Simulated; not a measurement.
**Single-point calculation of C₂H₃IO**

The run: single-point calculation of C₂H₃IO, SMILES IC1CO1. Method and program: RKS B2PLYP/def2-TZVPD.

The geometry comes from this level: PBE0-D4/def2-TZVP. Figures and captions count atoms from 1; the log counts them from 0 in places.

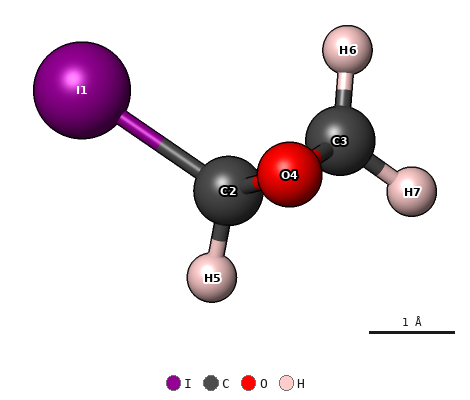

Figure 1. The structure (ball-and-stick view, seen on its broad side; atoms are numbered from 1 in the order of the input). Bond lengths as drawn: C–C 1.45 Å, C–H 1.08 to 1.09 Å, C–I 2.13 Å and C–O 1.38 to 1.43 Å.

## The input
```yaml
crystal:
  periodic: [false, false, false]
  atoms:
    - {symbol: I, position_ang: [-2.407280, -0.141207, 0.115953]}
    - {symbol: C, position_ang: [-0.387158, 0.058373, -0.513192]}
    - {symbol: C, position_ang: [0.694336, 0.026380, 0.456856]}
    - {symbol: O, position_ang: [0.426940, -1.057900, -0.436182]}
    - {symbol: H, position_ang: [-0.336688, 0.642444, -1.425784]}
    - {symbol: H, position_ang: [0.457337, -0.166320, 1.498441]}
    - {symbol: H, position_ang: [1.613712, 0.570130, 0.258207]}
basis:
  gaussian: {orbitals: def2-TZVPD}
hamiltonian: {xc: {name: B2PLYP}}
scf: {lower_state_search: off}
output: {forces: true}
```

Run on 2 threads of Arm Neoverse V1, 23 GiB of memory available, shared host.

Run as:
```bash
dft run in.yaml --threads 2 --pin off --events-out ev --progress --plain --max-ram 4352MiB
```

## Log
```
Functional definition: B2PLYP
  name "B2PLYP"
  cite "Grimme, J. Chem. Phys. 124, 034108 (2006) doi:10.1063/1.2148954"
  cite "Becke, Phys. Rev. A 38, 3098 (1988) doi:10.1103/PhysRevA.38.3098"
  cite "Lee, Yang & Parr, Phys. Rev. B 37, 785 (1988) doi:10.1103/PhysRevB.37.785"
  parameter a = 0.53
  parameter c = 0.27
  exchange = (1 - a)*b88_x + a*exact_x
  correlation = (1 - c)*lyp_c + c*(mp2_os + mp2_ss)
these checks for a lower state are left out or cut short: starts, cluster_reference, orbital_swaps, neighbouring_geometries, increment
1478 factors; integrals over basis functions are off by at most 8.0e-4 eV
mean field evaluation 1: about -12251.4473 eV, gradient 3.6e1 eV
mean field evaluation 2: about -12251.5031 eV, gradient 3.5e1 eV
mean field evaluation 4: about -12254.0605 eV, gradient 5.8e0 eV
mean field evaluation 8: about -12254.1203 eV, gradient 6.1e-1 eV
mean field evaluation 16: about -12254.1209 eV, gradient 6.1e-5 eV
mean field -12254.12088840 eV, -450.3306365071 hartree, gradient 1.4e-6 eV, S^2 0.000000; 0 other end points of the search recorded, 0 dependent functions left out
7 core orbitals not correlated: weight in the atoms' cores, before any rotation towards them, 1.000 or more for the frozen orbitals, at most 0.000 for the correlated occupied ones
reference -12254.12104674 eV, -450.3306423263 hartree; 17, 17 occupied and 176, 176 virtual orbitals, 1478 factors
second order -34.26749814 eV of doubles, -0.00000000 eV of singles
the calculation of the forces begins
Total energy: -12263.37327124 eV, -450.6706553051 hartree
Atom 0 at    -2.407280    -0.141207     0.115953 Å, force    -0.158899    -0.017878     0.035195 eV/Å
Atom 1 at    -0.387158     0.058373    -0.513192 Å, force    -0.243946     0.419934    -0.190147 eV/Å
Atom 2 at     0.694336     0.026380     0.456856 Å, force     0.230127     0.383493     0.408299 eV/Å
Atom 3 at     0.426940    -1.057900    -0.436182 Å, force     0.190923    -0.700746    -0.255534 eV/Å
Atom 4 at    -0.336688     0.642444    -1.425784 Å, force     0.011912    -0.043092     0.060224 eV/Å
Atom 5 at     0.457337    -0.166320     1.498441 Å, force     0.029418     0.011801    -0.078685 eV/Å
Atom 6 at     1.613712     0.570130     0.258207 Å, force    -0.059537    -0.053512     0.020648 eV/Å
Dipole moment:     0.254579     0.329722     0.069850 e Å
Checks for a lower state left out: starts, cluster_reference, orbital_swaps, neighbouring_geometries, increment
```

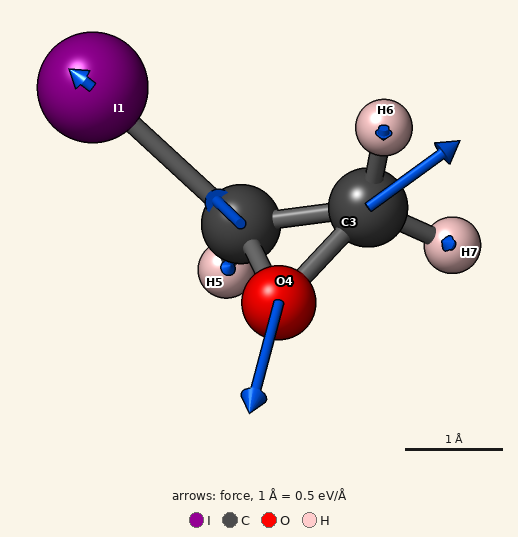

Figure 2. Forces on the atoms as blue arrows (ball-and-stick view, seen at a tilt; atoms are numbered from 1 in the order of the input). The largest act on O4 (0.77 eV/Å); C3 (0.61 eV/Å); C2 (0.52 eV/Å). The geometry is not a stationary point of this energy.

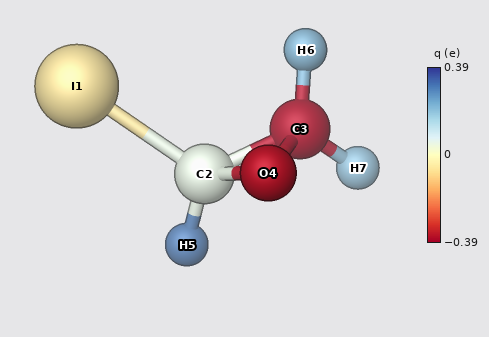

Figure 3. Mulliken charges, as the colour of each atom (ball-and-stick view, seen on its broad side; atoms are numbered from 1 in the order of the input). By element: I −0.06, C −0.37 to +0.05, O −0.36 and H +0.20 to +0.31 e.

## Results in brief

```csv
quantity,value
outcome,converged
total energy,−12263.3733 eV
mean-field energy,−12254.1210 eV
SCF solution under orbital rotations,stable
largest force (length of the vector),0.770 eV/Å
dipole moment,2.03 D
wall time,23 s (CPU time 44 s)
peak memory,0.7 GiB
```
